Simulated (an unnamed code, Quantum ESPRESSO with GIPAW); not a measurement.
# Solid-state NMR of AlO(OH) by GIPAW

The task is to compute NMR shifts of AlO(OH) site by site and to simulate its spectra.

Program: Quantum ESPRESSO with GIPAW 8.0dev (patched build). Level of theory: DFT, PBEsol, plane-wave PAW (pslibrary 1.0.0 recipes), scalar-relativistic, GIPAW; a patched development version of the program. Results are calculated unless marked as measured.

### Step 1. Starting point

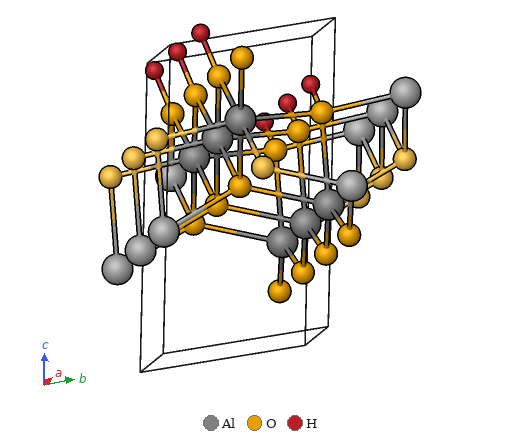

The starting structure, seen slightly off an axis (aluminium grey, oxygen orange, hydrogen red). 3×1×1 cells are drawn. Some periodic images of atoms are drawn too.

As a file:

```cif
data_structure
_symmetry_space_group_name_H-M 'P 1'
_symmetry_Int_Tables_number 1
_cell_length_a 2.9627
_cell_length_b 3.7382
_cell_length_c 6.8036
_cell_angle_alpha 80.253
_cell_angle_beta 78.356
_cell_angle_gamma 89.636
_cell_volume 72.70
loop_
_atom_site_label
_atom_site_type_symbol
_atom_site_fract_x
_atom_site_fract_y
_atom_site_fract_z
_atom_site_occupancy
Al1 Al 0.69904 0.20245 0.63598 1
Al2 Al 0.37248 0.79616 0.32909 1
O3 O 0.10310 0.14692 0.81685 1
O4 O 0.93290 0.84741 0.19257 1
O5 O 0.27423 0.26592 0.44142 1
O6 O 0.61741 0.70703 0.62050 1
H7 H 0.02922 0.04071 0.97128 1
H8 H 0.33476 0.67504 0.73149 1
```

The cell is a computed entry of the Materials Project; it need not be the form that is stable at ambient conditions.

This structure had its atoms relaxed beforehand (DFT, PBEsol, plane-wave PAW, default files (PAW set soft_2), scalar-relativistic, the unnamed code), starting from the database entry, since shieldings follow bond lengths closely.

### Step 2. The SCF step

First the ground state. The response equations take the occupied wavefunctions as exact, so conv_thr is set much tighter than for an energy. No empty states are asked for: the response is solved without them. The mesh has a spacing of 0.48 Å⁻¹ at most. The PAW files were made with ld1.x from the pslibrary 1.0.0 recipes, with GIPAW reconstruction switched on.

scf.in

```
&control
  calculation = 'scf'
  prefix = 'x'
  outdir = './tmp/'
  pseudo_dir = './'
/
&system
  ibrav = 0
  nat = 8
  ntyp = 3
  ecutwfc = 55
  ecutrho = 330
  nbnd = 16
/
&electrons
  conv_thr = 1.0d-10
  mixing_beta = 0.7
  electron_maxstep = 100
/
ATOMIC_SPECIES
  Al 26.982 Al.pbesol-n-kjpaw_psl.1.0.0-gipaw.UPF
  O 15.999 O.pbesol-n-kjpaw_psl.1.0.0-gipaw.UPF
  H 1.008 H.pbesol-kjpaw_psl.1.0.0-gipaw.UPF
CELL_PARAMETERS angstrom
  2.96270900 0.00000000 0.00000000
  0.02377800 3.73813400 0.00000000
  1.37322100 1.14317200 6.56475400
ATOMIC_POSITIONS crystal
  Al 0.69904384 0.20245319 0.63598269
  Al 0.37247953 0.79615768 0.32909380
  O 0.10310416 0.14692465 0.81685051
  O 0.93290104 0.84740531 0.19257019
  O 0.27423023 0.26592499 0.44141867
  O 0.61740910 0.70703410 0.62049603
  H 0.02922022 0.04071459 0.97128450
  H 0.33475587 0.67504150 0.73148861
K_POINTS automatic
  5 4 2 1 1 1
```

The run is started by

```sh
$ mpirun -np 4 pw.x -nk 4 -in scf.in > scf.out
```

The program printed:

```text
bravais-lattice index     =            0
     lattice parameter (alat)  =       5.5987  a.u.
     unit-cell volume          =     490.6354 (a.u.)^3
     number of atoms/cell      =            8
     number of atomic types    =            3
     number of electrons       =        32.00
     number of Kohn-Sham states=           16
     kinetic-energy cutoff     =      55.0000  Ry
     charge density cutoff     =     330.0000  Ry
     scf convergence threshold =      1.0E-10
     mixing beta               =       0.7000
     number of iterations used =            8  plain     mixing
     Exchange-correlation= SLA-PW-PSX-PSC
                           (   1   4  10   8   0   0   0)
[...]
Al                3.00    26.98200     Al( 1.00)
     O                 6.00    15.99900     O ( 1.00)
     H                 1.00     1.00800     H ( 1.00)

     No symmetry found
[...]
number of k points=    20
[...]
Dense  grid:    49655 G-vectors     FFT dimensions: (  36,  45,  75)

     Smooth grid:    27029 G-vectors     FFT dimensions: (  27,  36,  64)

     Check: negative core charge=   -0.000003

     Initial potential from superposition of free atoms

     starting charge      31.9956, renormalised to      32.0000
     Starting wfcs are   26 randomized atomic wfcs

     Self-consistent Calculation

     iteration #  1     ecut=    55.00 Ry     beta= 0.70
     Davidson diagonalization with overlap
     ethr =  1.00E-02,  avg # of iterations =  2.0

     total energy              =    -243.63202868 Ry
     estimated scf accuracy    <       1.67537793 Ry

     iteration #  2     ecut=    55.00 Ry     beta= 0.70
     Davidson diagonalization with overlap
     ethr =  5.24E-03,  avg # of iterations =  6.0

     total energy              =    -244.54666675 Ry
     estimated scf accuracy    <       0.59570948 Ry

     iteration #  3     ecut=    55.00 Ry     beta= 0.70
     Davidson diagonalization with overlap
     ethr =  1.86E-03,  avg # of iterations =  2.9

     total energy              =    -244.56581062 Ry
     estimated scf accuracy    <       0.20019053 Ry

[...]
total energy              =    -244.68579708 Ry
[...]
iteration # 36     ecut=    55.00 Ry     beta= 0.70
     Davidson diagonalization with overlap
     ethr =  3.78E-12,  avg # of iterations =  2.0

     total energy              =    -244.68579708 Ry
     estimated scf accuracy    <          1.6E-09 Ry

     iteration # 37     ecut=    55.00 Ry     beta= 0.70
     Davidson diagonalization with overlap
     ethr =  3.78E-12,  avg # of iterations =  4.2

     End of self-consistent calculation
     [one-electron energies left out]

!    total energy              =    -244.68579708 Ry
     total all-electron energy =     -1572.490582 Ry
     estimated scf accuracy    <          9.2E-11 Ry

     The total energy is the sum of the following terms:
     one-electron contribution =     -65.94713873 Ry
     hartree contribution      =      52.12581256 Ry
     xc contribution           =     -36.60110525 Ry
     ewald contribution        =     -90.19414287 Ry
     one-center paw contrib.   =    -104.06922278 Ry

     convergence has been achieved in  37 iterations
[...]
JOB DONE.
```

Wall time 36 s (4 MPI ranks of Arm Neoverse V2, shared host); peak memory 0.58 GiB; 2.4 min of CPU time.

It converged in 37 cycles to an estimated accuracy of 9e-11 Ry, on 20 irreducible k-points.

### Step 3. GIPAW: job nmr

The job finds the current that a weak uniform field induces (applied as a long wave, q_gipaw) and the field that this current makes at each nucleus. On atoms with p or d valence electrons much of the paramagnetic part arises close to the nucleus, where the PAW partial waves rebuild the true states. pawproj makes the reconstruction use the PAW data sets' own projectors.

nmr.in

```
&inputgipaw
  job = 'nmr'
  prefix = 'x'
  tmp_dir = './tmp/'
  restart_mode = 'from_scratch'
  verbosity = 'low'
  q_gipaw = 0.01
  spline_ps = .true.
  conv_threshold = 1.0d-14
  use_nmr_macroscopic_shape = .false.
  pawproj(1) = .true.
  pawproj(2) = .true.
  pawproj(3) = .true.
/
```

The run is started by

```sh
$ mpirun -np 4 gipaw.x -in nmr.in > nmr.out
```

The program printed:

```text
[banner, memory and clock lines left out]
[a note of our patched build left out]

     Parallelizing q-star over 1 images

     IMPORTANT: XC functional enforced from input :
     Exchange-correlation= PBESOL
                           (   1   4  10   8   0   0   0)
     Any further DFT definition will be discarded
     Please, verify this is what you really want

     Check: negative core charge=   -0.000003
[...]
projs nearly linearly dependent: l=0  n1,n2= 1, 2  s=  0.99970544
[...]
alpha_pv=     40.3295 eV

     spline_ps is .false., expect some extrapolation errors

     q-space interpolation up to    66.00 Rydberg

     GIPAW job: nmr
     NMR macroscopic correction: no
[...]
Computing the magnetic susceptibility     isolve=0    ethr=  0.1000E-13
     Starting from scratch
     k-point #    1 of    20      pool #  1    cpu time:       0.8
[...]
End of magnetic susceptibility calculation

     f-sum rule (1st term):
           -30.0023          0.0004          0.0178
             0.0004        -29.9988          0.0099
             0.0180          0.0104        -30.0234

     f-sum rule (2nd term):
            -0.6555          0.0004         -0.0149
             0.0004         -0.6782         -0.0068
            -0.0150         -0.0070         -0.6467

     f-sum rule (should be   -30.6815):
           -30.6578          0.0008          0.0030
             0.0008        -30.6770          0.0032
             0.0031          0.0034        -30.6702

[... susceptibilities left out ...]
     Contributions to the NMR chemical shifts: -------------------------------

     Macroscopic shape contribution in ppm:                    0.00
             0.0000          0.0000          0.0000
             0.0000          0.0000          0.0000
             0.0000          0.0000          0.0000

     Core contribution in ppm:

     Atom  1  Al  pos: (  0.995448  0.500837  1.409207)  core sigma:         765.91
     Atom  2  Al  pos: (  0.531405  1.131517  0.729204)  core sigma:         765.91
     Atom  3  O   pos: (  0.482895  0.500564  1.809973)  core sigma:         270.50
     Atom  4  O   pos: (  1.028959  1.143499  0.426696)  core sigma:         270.50
     Atom  5  O   pos: (  0.480963  0.505848  0.978093)  core sigma:         270.50
     Atom  6  O   pos: (  0.910685  1.131506  1.374892)  core sigma:         270.50
     Atom  7  H   pos: (  0.479739  0.426144  2.152167)  core sigma:           0.00
     Atom  8  H   pos: (  0.679220  1.133967  1.620828)  core sigma:           0.00

     Bare contribution in ppm:

     Atom  1  Al  pos: (  0.995448  0.500837  1.409207)  bare sigma:         -18.67
[...]
Atom  2  Al  pos: (  0.531405  1.131517  0.729204)  bare sigma:         -18.12
[...]
Atom  3  O   pos: (  0.482895  0.500564  1.809973)  bare sigma:          51.66
[...]
Atom  4  O   pos: (  1.028959  1.143499  0.426696)  bare sigma:          55.96
[...]
Atom  5  O   pos: (  0.480963  0.505848  0.978093)  bare sigma:          39.51
[...]
Atom  6  O   pos: (  0.910685  1.131506  1.374892)  bare sigma:          44.90
[...]
Atom  7  H   pos: (  0.479739  0.426144  2.152167)  bare sigma:           8.48
[...]
Atom  8  H   pos: (  0.679220  1.133967  1.620828)  bare sigma:          13.24
[...]
Diamagnetic contribution in ppm:

     Atom  1  Al  pos: (  0.995448  0.500837  1.409207)  dia sigma:           2.17
[...]
Atom  2  Al  pos: (  0.531405  1.131517  0.729204)  dia sigma:           2.21
[...]
Atom  3  O   pos: (  0.482895  0.500564  1.809973)  dia sigma:          18.22
[...]
Atom  4  O   pos: (  1.028959  1.143499  0.426696)  dia sigma:          18.03
[...]
Atom  5  O   pos: (  0.480963  0.505848  0.978093)  dia sigma:          17.82
[...]
Atom  6  O   pos: (  0.910685  1.131506  1.374892)  dia sigma:          18.17
[...]
Atom  7  H   pos: (  0.479739  0.426144  2.152167)  dia sigma:           0.83
[...]
Atom  8  H   pos: (  0.679220  1.133967  1.620828)  dia sigma:           0.93
[...]
Paramagnetic contribution in ppm:

     Atom  1  Al  pos: (  0.995448  0.500837  1.409207)  para sigma:        -213.28
[...]
Atom  2  Al  pos: (  0.531405  1.131517  0.729204)  para sigma:        -246.79
[...]
Atom  3  O   pos: (  0.482895  0.500564  1.809973)  para sigma:          51.57
[...]
Atom  4  O   pos: (  1.028959  1.143499  0.426696)  para sigma:          63.23
[...]
Atom  5  O   pos: (  0.480963  0.505848  0.978093)  para sigma:          27.01
[...]
Atom  6  O   pos: (  0.910685  1.131506  1.374892)  para sigma:          34.69
[...]
Atom  7  H   pos: (  0.479739  0.426144  2.152167)  para sigma:           0.00
[...]
Atom  8  H   pos: (  0.679220  1.133967  1.620828)  para sigma:           0.00
[...]
Paramagnetic US occ-occ contribution in ppm:

     Atom  1  Al  pos: (  0.995448  0.500837  1.409207)  para_oo sigma:          -0.78
[...]
Atom  2  Al  pos: (  0.531405  1.131517  0.729204)  para_oo sigma:          -1.58
[...]
Atom  3  O   pos: (  0.482895  0.500564  1.809973)  para_oo sigma:          -0.74
[...]
Atom  4  O   pos: (  1.028959  1.143499  0.426696)  para_oo sigma:          -1.17
[...]
Atom  5  O   pos: (  0.480963  0.505848  0.978093)  para_oo sigma:          -0.83
[...]
Atom  6  O   pos: (  0.910685  1.131506  1.374892)  para_oo sigma:          -0.65
[...]
Atom  7  H   pos: (  0.479739  0.426144  2.152167)  para_oo sigma:           0.00
[...]
Atom  8  H   pos: (  0.679220  1.133967  1.620828)  para_oo sigma:           0.00
[...]
Paramagnetic US L_R Q_R contribution in ppm:

     Atom  1  Al  pos: (  0.995448  0.500837  1.409207)  para_lq sigma:           0.35
[...]
Atom  2  Al  pos: (  0.531405  1.131517  0.729204)  para_lq sigma:          -1.95
[...]
Atom  3  O   pos: (  0.482895  0.500564  1.809973)  para_lq sigma:        -204.81
[...]
Atom  4  O   pos: (  1.028959  1.143499  0.426696)  para_lq sigma:        -208.05
[...]
Atom  5  O   pos: (  0.480963  0.505848  0.978093)  para_lq sigma:        -208.48
[...]
Atom  6  O   pos: (  0.910685  1.131506  1.374892)  para_lq sigma:        -203.79
[...]
Atom  7  H   pos: (  0.479739  0.426144  2.152167)  para_lq sigma:           0.00
[...]
Atom  8  H   pos: (  0.679220  1.133967  1.620828)  para_lq sigma:           0.00
[...]
Total NMR chemical shifts in ppm: ---------------------------------------
     (adopting the Simpson convention for anisotropy and asymmetry)-----------

     Atom  1  Al  pos: (  0.995448  0.500837  1.409207)  Total sigma:         535.69
           545.2563         -0.3891          2.5308
            -0.4058        531.0329          0.9486
             5.2199          1.9692        530.7828

     Al      1    anisotropy:     15.81    eta:    0.3095
[...]
Atom  2  Al  pos: (  0.531405  1.131517  0.729204)  Total sigma:         499.68
           573.9480         -0.0708        -14.7406
            -0.9102        450.7736         -3.3634
           -18.7122         -2.0875        474.3101

     Al      2    anisotropy:    115.51    eta:    0.2796
[...]
Atom  3  O   pos: (  0.482895  0.500564  1.809973)  Total sigma:         186.41
           174.7611          1.1201        -21.9262
            -1.1928        172.8116         -6.1198
           -13.7220        -10.1537        211.6464

     O       3    anisotropy:     50.48    eta:    0.2175
[...]
Atom  4  O   pos: (  1.028959  1.143499  0.426696)  Total sigma:         198.50
           193.8968         -1.4877          2.6343
            -1.5956        170.8454        -12.5376
             5.0478        -10.1214        230.7606

     O       4    anisotropy:     52.12    eta:    0.7125
[...]
Atom  5  O   pos: (  0.480963  0.505848  0.978093)  Total sigma:         145.53
           131.6163         -0.3673         23.9953
            -0.2466        162.9655         -0.5159
            18.5478          0.0510        142.0073

     O       5    anisotropy:    -45.92    eta:    0.1412
[...]
Atom  6  O   pos: (  0.910685  1.131506  1.374892)  Total sigma:         163.83
           157.3225         -0.5783         -6.7958
            -0.2431        192.6623          2.6698
            -7.1590          0.9371        141.4978

     O       6    anisotropy:     43.37    eta:    0.7302
[...]
Atom  7  H   pos: (  0.479739  0.426144  2.152167)  Total sigma:           9.31
            -2.8718          0.0936         -0.5910
            -0.0229         -2.8677         -8.6030
            -0.1965         -8.6733         33.6706

     H       7    anisotropy:     39.46    eta:    0.0735
[...]
Atom  8  H   pos: (  0.679220  1.133967  1.620828)  Total sigma:          14.16
            14.6235         -0.2627         -8.8229
            -0.2334         14.0449          0.5788
            -8.2198          0.3941         13.8207

     H       8    anisotropy:     12.93    eta:    0.9665
[...]
```

It took 3 min on 4 MPI ranks; peak memory 0.34 GiB.

The f-sum rule is met to 0.024 of 30.7 (0.08 %). Converged shieldings require that this miss be small, but a small miss does not prove them.

From the symmetric part of each tensor, with principal values σ11 ≤ σ22 ≤ σ33: σ_iso is their mean, the span is σ33 − σ11 and the skew 3(σ_iso − σ22)/span. (gipaw.x prints an anisotropy in another convention.)

| site | atom no. | atoms in cell | σ_iso (ppm) | span (ppm) | skew |
| --- | --- | --- | --- | --- | --- |
| Al(1) | 1 | 1 | 535.7 | 17.4 | 0.63 |
| Al(2) | 2 | 1 | 499.7 | 126.3 | 0.66 |
| O(1) | 3 | 1 | 186.4 | 54.1 | 0.73 |
| O(2) | 4 | 1 | 198.5 | 64.5 | 0.23 |
| O(3) | 5 | 1 | 145.5 | 48.1 | -0.82 |
| O(4) | 6 | 1 | 163.8 | 53.9 | 0.22 |
| H(1) | 7 | 1 | 9.31 | 40.42 | 0.90 |
| H(2) | 8 | 1 | 14.16 | 17.10 | 0.03 |

The macroscopic shape term is switched off. For a spherical sample the valence susceptibility of this run would add about 8 ppm to every site, a rough estimate, since the susceptibility converges slowly and lacks part of the PAW terms. Differences within the crystal don't depend on it, but shieldings of different compounds can't be compared to better than a few ppm without it.

In this run the largest span is that of Al(2) (site symmetry 1), with principal values 450.4, 471.9 and 576.7 ppm.

How the isotropic values are made up (ppm). The core part is that of the free atom's core; bare is the current of the smooth valence states; the last two are what the PAW spheres add to the diamagnetic and the paramagnetic current:

| site | core | bare | reconstruction, dia | reconstruction, para |
| --- | --- | --- | --- | --- |
| Al(1) | 765.9 | -18.7 | 2.2 | -213.7 |
| Al(2) | 765.9 | -18.1 | 2.2 | -250.3 |
| O(1) | 270.5 | 51.7 | 18.2 | -154.0 |
| O(2) | 270.5 | 56.0 | 18.0 | -146.0 |
| O(3) | 270.5 | 39.5 | 17.8 | -182.3 |
| O(4) | 270.5 | 44.9 | 18.2 | -169.7 |
| H(1) | 0.0 | 8.5 | 0.8 | 0.0 |
| H(2) | 0.0 | 13.2 | 0.9 | 0.0 |

[end of part 1 of 2]

[Banner, clock, file and message-heading lines were taken out of the pw.x and gipaw.x logs.]

[Logs are printed without paths, hosts, clocks, repeated set-up lines and the standing remarks that a program may print on its own settings, such as how far it seeks lower states.]

[Hosts, paths, dates, database ids (printed as entryN), source tags and the programs' standing remarks are cut or masked in the printed files.]

[Where no reference line passes its bar on scatter, no shift is given, so a measured shift of this compound may stand uncompared.]
